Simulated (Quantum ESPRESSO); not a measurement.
# MnS (Browneite): which magnetic order is lowest, part 2 of 2

Wanted: the moments of MnS (Browneite) and the energy of each order that was tried.

Quantum ESPRESSO 7.5; PBE; plane waves with GBRV 1.5 PBE potentials, no spin-orbit coupling.

So far, absolute magnetization (μB): step 2 (start 1: ferro +) 4.87.

### Step 3. Run 2 (antiferro q=(0,1/2,1/2) +−)

This order needs a doubled cell of 4 atoms. The wavevector q is in fractions of the reciprocal vectors of the crystal's primitive cell, as the cells of these inputs are built from it; moments change sign between cells as cos(2π q·R).

File pw.py:

```python
from ase import Atoms
from ase.calculators.espresso import Espresso, EspressoProfile

atoms = Atoms(['Mn', 'Mn', 'S', 'S'],
    cell=[[0.0, 2.8, 2.8],
         [5.6, 0.0, 5.6],
         [5.6, 2.8, 2.8]],
    scaled_positions=[[0.0, 0.0, 0.0],
         [0.0, 0.5, 0.0],
         [0.25, 0.0, 0.25],
         [0.25, 0.5, 0.25]],
    pbc=True,
    magmoms=[4.5, -4.5, 0.0, 0.0])
input_data = {
    'control': {'calculation': 'scf', 'prefix': 'pwscf', 'outdir': './tmp', 'disk_io': 'nowf'},
    'system': {'ecutwfc': 40.0, 'ecutrho': 280.0, 'nbnd': 30, 'occupations': 'smearing', 'smearing': 'fd', 'degauss': 0.00734986, 'nspin': 2},
    'electrons': {'conv_thr': 8e-09, 'electron_maxstep': 150, 'mixing_beta': 0.3},
}
atoms.calc = Espresso(
    profile=EspressoProfile(command='mpirun -n 2 pw.x -nk 2', pseudo_dir='pseudo'),
    pseudopotentials={'Mn': 'mn_pbe_v1.5.uspp.F.UPF', 'S': 's_pbe_v1.4.uspp.F.UPF'},
    input_data=input_data,
    kpts=(6, 3, 6),
    koffset=(0, 0, 0))
atoms.get_potential_energy()
energy = atoms.calc.results['free_energy']
print(f'free energy: {energy:.6f} eV')
print('site moments (muB):', atoms.get_magnetic_moments().round(3))
```

File espresso.pwi:

```
&CONTROL
   calculation      = 'scf'
   outdir           = './tmp'
   prefix           = 'pwscf'
   disk_io          = 'nowf'
   pseudo_dir       = 'pseudo'
/
&SYSTEM
   nbnd             = 30
   ecutwfc          = 40.0
   ecutrho          = 280.0
   occupations      = 'smearing'
   degauss          = 0.00734986
   smearing         = 'fd'
   nspin            = 2
   starting_magnetization(1) = 4.5
   starting_magnetization(2) = -4.5
   starting_magnetization(3) = 0.0
   ntyp             = 3
   nat              = 4
   ibrav            = 0
/
&ELECTRONS
   electron_maxstep = 150
   conv_thr         = 8e-09
   mixing_beta      = 0.3
/
&IONS
/
&CELL
/
&FCP
/
&RISM
/
ATOMIC_SPECIES
Mn  54.938044 mn_pbe_v1.5.uspp.F.UPF
Mn1 54.938044 mn_pbe_v1.5.uspp.F.UPF
S  32.06 s_pbe_v1.4.uspp.F.UPF

K_POINTS automatic
6 3 6  0 0 0

CELL_PARAMETERS angstrom
0.00000000000000 2.80000000000000 2.80000000000000
5.60000000000000 0.00000000000000 5.60000000000000
5.60000000000000 2.80000000000000 2.80000000000000

ATOMIC_POSITIONS angstrom
Mn  0.0000000000 0.0000000000 0.0000000000  
Mn1 2.8000000000 0.0000000000 2.8000000000  
S  1.4000000000 1.4000000000 1.4000000000  
S  4.2000000000 1.4000000000 4.2000000000
```

On the command line:

```sh
$ OMP_NUM_THREADS=1 python3 pw.py > pw.log
```

What it wrote:

```text
[banner, memory and clock lines left out]
free energy: -6405.600318 eV
site moments (muB): [ 3.986 -3.986  0.     0.   ]

--- espresso.pwo ---
Program PWSCF v.7.5 starts

Warning: card &CELL ignored
Warning: card &FCP ignored
Warning: card &RISM ignored

     Message from routine setup:
     using ibrav=0 with symmetry is DISCOURAGED, use correct ibrav instead

     bravais-lattice index     =            0
     lattice parameter (alat)  =       7.4829  a.u.
     unit-cell volume          =     592.5578 (a.u.)^3
     number of atoms/cell      =            4
     number of atomic types    =            3
     number of electrons       =        42.00
     number of Kohn-Sham states=           30
     kinetic-energy cutoff     =      40.0000  Ry
     charge density cutoff     =     280.0000  Ry
     scf convergence threshold =      8.0E-09
     mixing beta               =       0.3000
     number of iterations used =            8  plain     mixing
     Exchange-correlation=  SLA  PW   PBX  PBC
                           (   1   4   3   4   0   0   0)

     celldm(1)=   7.482934  celldm(2)=   0.000000  celldm(3)=   0.000000
     celldm(4)=   0.000000  celldm(5)=   0.000000  celldm(6)=   0.000000

     crystal axes: (cart. coord. in units of alat)
               a(1) = (   0.000000   0.707107   0.707107 )
               a(2) = (   1.414214   0.000000   1.414214 )
               a(3) = (   1.414214   0.707107   0.707107 )

     reciprocal axes: (cart. coord. in units 2 pi/alat)
               b(1) = ( -0.707107  0.707107  0.707107 )
               b(2) = (  0.000000 -0.707107  0.707107 )
               b(3) = (  0.707107  0.707107 -0.707107 )

     PseudoPot. # 1 for Mn read from file:
     mn_pbe_v1.5.uspp.F.UPF
     Pseudo is Ultrasoft + core correction, Zval = 15.0

     PseudoPot. # 2 for Mn read from file:
     mn_pbe_v1.5.uspp.F.UPF
     Pseudo is Ultrasoft + core correction, Zval = 15.0

     PseudoPot. # 3 for S  read from file:
     s_pbe_v1.4.uspp.F.UPF
     Pseudo is Ultrasoft + core correction, Zval =  6.0

     atomic species   valence    mass     pseudopotential
     Mn               15.00    54.93804     Mn( 1.00)
     Mn1              15.00    54.93804     Mn( 1.00)
     S                 6.00    32.06000     S ( 1.00)

     Starting magnetic structure
     atomic species   magnetization
     Mn              0.300
     Mn1            -0.300
     S               0.000

      8 Sym. Ops. (no inversion) found

   Cartesian axes

     site n.     atom                  positions (alat units)
         1        Mn     tau(   1) = (   0.0000000   0.0000000   0.0000000  )
         2        Mn1    tau(   2) = (   0.7071068   0.0000000   0.7071068  )
         3        S      tau(   3) = (   0.3535534   0.3535534   0.3535534  )
         4        S      tau(   4) = (   1.0606602   0.3535534   1.0606602  )

     number of k points=    20  Fermi-Dirac smearing, width (Ry)=  0.0073
                       cart. coord. in units 2pi/alat
        k(    1) = (   0.0000000   0.0000000   0.0000000), wk =   0.0092593
        k(    2) = (   0.1178511   0.1178511  -0.1178511), wk =   0.0740741
        k(    3) = (   0.2357023   0.2357023  -0.2357023), wk =   0.0740741
        k(    4) = (  -0.3535534  -0.3535534   0.3535534), wk =   0.0185185
        k(    5) = (   0.0000000  -0.2357023   0.2357023), wk =   0.0370370
        [... 15 further k-points ...]

     Dense  grid:    46901 G-vectors     FFT dimensions: (  40,  80,  72)

     Smooth grid:    20215 G-vectors     FFT dimensions: (  32,  64,  54)

     Check: negative core charge=   -0.000033
     Generating pointlists ...
     new r_m :   0.2526 (alat units)  1.8902 (a.u.) for type    1
     new r_m :   0.2526 (alat units)  1.8902 (a.u.) for type    2
     new r_m :   0.2526 (alat units)  1.8902 (a.u.) for type    3

     Initial potential from superposition of free atoms

     starting charge      40.9998, renormalised to      42.0000
     Starting wfcs are   34 randomized atomic wfcs

     Self-consistent Calculation

     iteration #  1     ecut=    40.00 Ry     beta= 0.30
     Davidson diagonalization with overlap
     ethr =  1.00E-02,  avg # of iterations =  4.1

     total energy              =    -470.47174029 Ry
     estimated scf accuracy    <       1.34487532 Ry

     total magnetization       =     0.00 Bohr mag/cell
     absolute magnetization    =     8.75 Bohr mag/cell

     iteration #  2     ecut=    40.00 Ry     beta= 0.30
     Davidson diagonalization with overlap
     ethr =  3.20E-03,  avg # of iterations =  2.0

     total energy              =    -470.78274065 Ry
     estimated scf accuracy    <       0.06312109 Ry

     total magnetization       =     0.00 Bohr mag/cell
     absolute magnetization    =     8.80 Bohr mag/cell

     [... further iterations left out ...]

     iteration # 12     ecut=    40.00 Ry     beta= 0.30
     Davidson diagonalization with overlap
     ethr =  4.21E-10,  avg # of iterations =  2.9

     negative rho (up, down):  2.296E-04 2.296E-04

     total energy              =    -470.80298077 Ry
     estimated scf accuracy    <       0.00000004 Ry

     total magnetization       =     0.00 Bohr mag/cell
     absolute magnetization    =     9.01 Bohr mag/cell

     iteration # 13     ecut=    40.00 Ry     beta= 0.30
     Davidson diagonalization with overlap
     ethr =  9.61E-11,  avg # of iterations =  1.9

     negative rho (up, down):  2.296E-04 2.296E-04

     Magnetic moment per site  (integrated on atomic sphere of radius R)
     atom   1 (R=0.253)  charge= 12.9526  magn=  3.9856
     atom   2 (R=0.253)  charge= 12.9526  magn= -3.9856
     atom   3 (R=0.253)  charge=  4.2007  magn=  0.0000
     atom   4 (R=0.253)  charge=  4.2007  magn=  0.0000

     End of self-consistent calculation

     [... lines left out ...]
     the Fermi energy is     7.2550 ev

!    total energy              =    -470.80298078 Ry
     estimated scf accuracy    <          2.4E-09 Ry
     smearing contrib. (-TS)   =      -0.00003431 Ry
     internal energy E=F+TS    =    -470.80294648 Ry

     The total energy is F=E-TS. E is the sum of the following terms:
     one-electron contribution =    -316.13391121 Ry
     hartree contribution      =     169.04948497 Ry
     xc contribution           =     -70.28091161 Ry
     ewald contribution        =    -253.43760863 Ry

     total magnetization       =    -0.00 Bohr mag/cell
     absolute magnetization    =     9.01 Bohr mag/cell

     convergence has been achieved in  13 iterations
```

It took 1.8 min on 2 MPI ranks of Intel Xeon Platinum 8175M at 2.50GHz (Skylake/Cascade Lake), shared host; peak memory 0.45 GiB.

Spin moment in the atom's sphere by atom:

```csv
atom,spin moment in the atom's sphere (μB)
Mn1,3.99
Mn2,-3.99
S3,0.00
S4,0.00
```

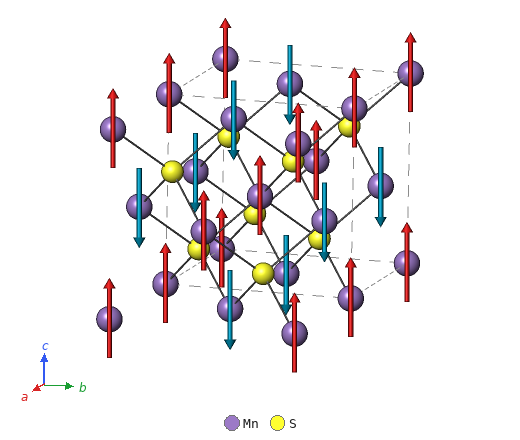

Spin moment in the atom's sphere as arrows, the longest 3.99 μB. Up and down stand for the sign. Arrows give size and sign along the axis of quantisation, drawn up and down the page. The two directions have two colours. Bonds to atoms that aren't drawn are left out. 2×1×1 conventional cells are drawn. Some periodic images of atoms are drawn too.

Numbers from this step:

```
smearing term TS       : 4.67e-4 eV
magnetization          : 0 μB
absolute magnetization : 9.012 μB
final state            : antiferromagnetic
```

### Step 4. Run 3, typed as antiferro q=(0,0,1/2) +−

This order needs a doubled cell of 4 atoms.

Changes to pw.py since step 3:

```diff
@@ -5,8 +5,8 @@
     cell=[[0.0, 2.8, 2.8],
-         [5.6, 0.0, 5.6],
-         [5.6, 2.8, 2.8]],
+         [2.8, 0.0, 2.8],
+         [5.6, 5.6, 0.0]],
     scaled_positions=[[0.0, 0.0, 0.0],
-         [0.0, 0.5, 0.0],
-         [0.25, 0.0, 0.25],
-         [0.25, 0.5, 0.25]],
+         [0.0, 0.0, 0.5],
+         [0.25, 0.25, 0.125],
+         [0.25, 0.25, 0.625]],
     pbc=True,
@@ -22,3 +22,3 @@
     input_data=input_data,
-    kpts=(6, 3, 6),
+    kpts=(6, 6, 3),
     koffset=(0, 0, 0))
```

On the command line:

```sh
$ OMP_NUM_THREADS=1 python3 pw.py > pw.log
```

What it wrote:

```text
     [... lines left out ...]
free energy: -6405.472361 eV
site moments (muB): [ 4.027 -4.027  0.056 -0.056]
--- espresso.pwo ---
Program PWSCF v.7.5 starts
     [... lines left out ...]
     number of atoms/cell      =            4
     [... lines left out ...]
     number of electrons       =        42.00
     number of Kohn-Sham states=           30
     kinetic-energy cutoff     =      40.0000  Ry
     charge density cutoff     =     280.0000  Ry
     scf convergence threshold =      8.0E-09
     [... lines left out ...]
      6 Sym. Ops. (no inversion) found
     [... lines left out ...]
     number of k points=    16  Fermi-Dirac smearing, width (Ry)=  0.0073
     [... lines left out ...]
     iteration # 12     ecut=    40.00 Ry     beta= 0.30
     [... lines left out ...]
     Magnetic moment per site  (integrated on atomic sphere of radius R)
     atom   1 (R=0.253)  charge= 12.9508  magn=  4.0266
     atom   2 (R=0.253)  charge= 12.9508  magn= -4.0266
     atom   3 (R=0.253)  charge=  4.2052  magn=  0.0557
     atom   4 (R=0.253)  charge=  4.2052  magn= -0.0557
     [... lines left out ...]
     the Fermi energy is     7.3836 ev
!    total energy              =    -470.79357615 Ry
     estimated scf accuracy    <          2.1E-09 Ry
     smearing contrib. (-TS)   =      -0.00026594 Ry
     [... lines left out ...]
     total magnetization       =    -0.00 Bohr mag/cell
     absolute magnetization    =     9.17 Bohr mag/cell
     convergence has been achieved in  12 iterations
```

Run time: 58 s. Hardware: 2 MPI ranks; peak memory 0.41 GiB; 1.9 min of CPU time.

Spin moment in the atom's sphere by atom:

```csv
atom,spin moment in the atom's sphere (μB)
Mn1,4.03
Mn2,-4.03
S3,0.06
S4,-0.06
```

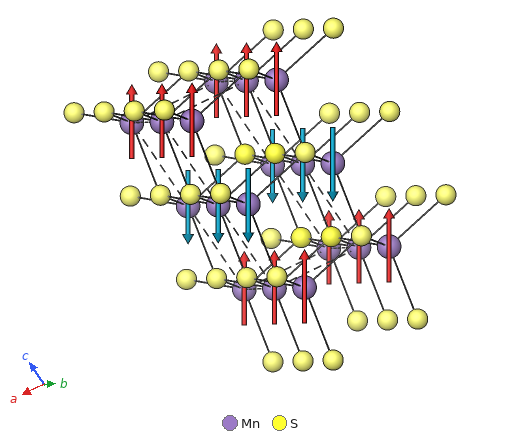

Spin moment in the atom's sphere as arrows, the longest 4.03 μB. Up and down stand for the sign. Arrows give size and sign along the axis of quantisation, drawn up and down the page. The two directions have two colours. 1×2×1 cells are drawn. Some periodic images of atoms are drawn too.

Numbers from this step:

```
smearing term TS       : 0.003618 eV
magnetization          : 0 μB
absolute magnetization : 9.17 μB
final state            : antiferromagnetic
```

### Step 5. Run 4 (no spin polarisation)

File pw.py:

```python
from ase import Atoms
from ase.calculators.espresso import Espresso, EspressoProfile

atoms = Atoms(['Mn', 'S'],
    cell=[[0.0, 2.8, 2.8],
         [2.8, 0.0, 2.8],
         [2.8, 2.8, 0.0]],
    scaled_positions=[[0.0, 0.0, 0.0],
         [0.25, 0.25, 0.25]],
    pbc=True)
input_data = {
    'control': {'calculation': 'scf', 'prefix': 'pwscf', 'outdir': './tmp', 'disk_io': 'nowf'},
    'system': {'ecutwfc': 40.0, 'ecutrho': 280.0, 'nbnd': 17, 'occupations': 'smearing', 'smearing': 'fd', 'degauss': 0.00734986},
    'electrons': {'conv_thr': 4e-09, 'electron_maxstep': 150, 'mixing_beta': 0.3},
}
atoms.calc = Espresso(
    profile=EspressoProfile(command='mpirun -n 2 pw.x -nk 2', pseudo_dir='pseudo'),
    pseudopotentials={'Mn': 'mn_pbe_v1.5.uspp.F.UPF', 'S': 's_pbe_v1.4.uspp.F.UPF'},
    input_data=input_data,
    kpts=(6, 6, 6),
    koffset=(0, 0, 0))
atoms.get_potential_energy()
energy = atoms.calc.results['free_energy']
print(f'free energy: {energy:.6f} eV')
```

On the command line:

```sh
$ OMP_NUM_THREADS=1 python3 pw.py > pw.log
```

What it wrote:

```text
     [... lines left out ...]
free energy: -3200.934577 eV
--- espresso.pwo ---
Program PWSCF v.7.5 starts
     [... lines left out ...]
     number of atoms/cell      =            2
     [... lines left out ...]
     number of electrons       =        21.00
     number of Kohn-Sham states=           17
     kinetic-energy cutoff     =      40.0000  Ry
     charge density cutoff     =     280.0000  Ry
     scf convergence threshold =      4.0E-09
     [... lines left out ...]
     24 Sym. Ops. (no inversion) found
     [... lines left out ...]
     number of k points=    16  Fermi-Dirac smearing, width (Ry)=  0.0073
     [... lines left out ...]
     iteration # 12     ecut=    40.00 Ry     beta= 0.30
     [... lines left out ...]
     the Fermi energy is     6.7580 ev
!    total energy              =    -235.26437267 Ry
     estimated scf accuracy    <          3.2E-10 Ry
     smearing contrib. (-TS)   =      -0.00958470 Ry
     [... lines left out ...]
     convergence has been achieved in  12 iterations
```

Run time: 12 s. Hardware: 2 MPI ranks; peak memory 0.28 GiB.

This step gave:

```yaml
smearing_term_ts: 0.1304 eV
final_state: non-magnetic (no spin polarisation)
```

### Step 6. A faulty input

One input was spoiled on purpose, to see how the program answers.

File pw.in:

```
&CONTROL
  calculation = 'scf'
  prefix = 'pwscf'
  outdir = './tmp'
  pseudo_dir = './pseudo'
  disk_io = 'nowf'
/
&SYSTEM
  ibrav = 0
  nat = 2
  ntyp = 2
  ecutwfc = 40
  ecutrho = 280
  nbnd = 19
  occupations = 'smearing'
  smearing = 'fd'
  degauss = 0.00734986
  nspin = 2
  starting_magnetization(1) = 0.3
  starting_magnetization(2) = 0
&ELECTRONS
  conv_thr = 4d-09
  electron_maxstep = 75
  mixing_beta = 0.3
/
ATOMIC_SPECIES
Mn     54.9380 mn_pbe_v1.5.uspp.F.UPF
S      32.0600 s_pbe_v1.4.uspp.F.UPF
CELL_PARAMETERS angstrom
   0.0000000000    2.8000000000    2.8000000000
   2.8000000000    0.0000000000    2.8000000000
   2.8000000000    2.8000000000    0.0000000000
ATOMIC_POSITIONS crystal
Mn      0.0000000000    0.0000000000    0.0000000000
S       0.2500000000    0.2500000000    0.2500000000
K_POINTS automatic
6 6 6 0 0 0
```

On the command line:

```sh
$ OMP_NUM_THREADS=1 mpirun -n 2 pw.x -nk 2 -in pw.in > pw.out
```

What it wrote:

```text
     [... lines left out ...]
Program PWSCF v.7.5 starts
     Error in routine  read_namelists (1):
      bad line in namelist &system: "&ELECTRONS" (error could be in the previous line)
 %%%%%%%%%%%%%%%%%%%%%%%%%%%%%%%%%%%%%%%%%%%%%%%%%%%%%%%%%%%%%%%%%%%%%%%%%%%%%%
     stopping ...
```

Wall time 0.79 s (2 MPI ranks); peak memory 0.05 GiB.

The program refused the input before any cycle.

The program's message: “read_namelists (1): bad line in namelist &system: "&ELECTRONS" (error could be in the previous line)”

The fault put into the input: a namelist without its slash.

### Step 7. Energies of the orders

An order is kept where moments of 0.15 μB or more survive with the typed signs; meshes match where a doubled cell samples the same k points as the first cell.

Orders:

```csv
start,final state,typed order kept,energy over the lowest (meV a seeded atom),largest site moment (μB),net moment (μB a cell of the first run),mesh matched,CPU time (s)
ferro +,ferromagnetic,yes,279.3,4.136,4.867,yes,30.28
"antiferro q=(0,1/2,1/2) +-",antiferromagnetic,yes,0,3.986,0,yes,214.7
"antiferro q=(0,0,1/2) +-",antiferromagnetic,yes,63.98,4.027,0,yes,114.8
no spin polarisation,non-magnetic,-,1866,0,0,yes,21.47
```

### Step 8. Couplings from the energies

E = −Σ J e·e over ordered pairs of unit vectors, so each pair counts twice. As many shells are taken as there are differences of energy, so the couplings are solved for and no residual tests the model; further shells are folded in, and shells whose pairs keep their relative signs in all orders cancel and are not probed. Couplings from the energies:

```csv
pair,distance (Å),neighbours an atom,J (meV)
Mn-Mn,3.96,12,-17.46
Mn-Mn,5.6,6,-0.4874
```

### Step 9. Summary of results

| Property | Result |
| --- | --- |
| lowest state found | antiferromagnetic (from antiferro q=(0,1/2,1/2) +-) |
| largest site moment | 3.99 μB |
| next state with moments | antiferromagnetic, 64.0 meV a seeded atom higher |
| state without moments | 1866 meV a seeded atom higher |
| J of the weightiest shell (Mn-Mn, 3.96 Å; E = −Σ J e·e, ordered pairs) | -17.5 meV |

What this shows: Forming the moments gains more than four times the spread of the orders, as local moments do. The largest moment changes by 3.6 % between the kept orders, as for well localised moments. Only these 4 starts were compared; other wavevectors, canted and longer-period orders were not. Energies are free energies at an electronic temperature of 1160 K, which lowers moments and differences where the moments are itinerant. No Hubbard term acts here. In such compounds local and semilocal functionals without one often delocalise the d electrons, and can shrink or lose moments and miss the size, sign and order of the couplings.

[Logs and program files are shortened in this print: banners, set-up blocks, solver, clock and traceback lines can be left out without a mark of their own.]

[Logs are printed without paths, hosts, clocks, repeated set-up lines and the standing remarks that a program may print on its own settings, such as how far it seeks lower states.]

[Hosts, paths, dates, database ids (printed as entryN), source tags and the programs' standing remarks are cut or masked in the printed files.]

[Where a cell is said to come from a database of computed structures, the database is the Materials Project.]
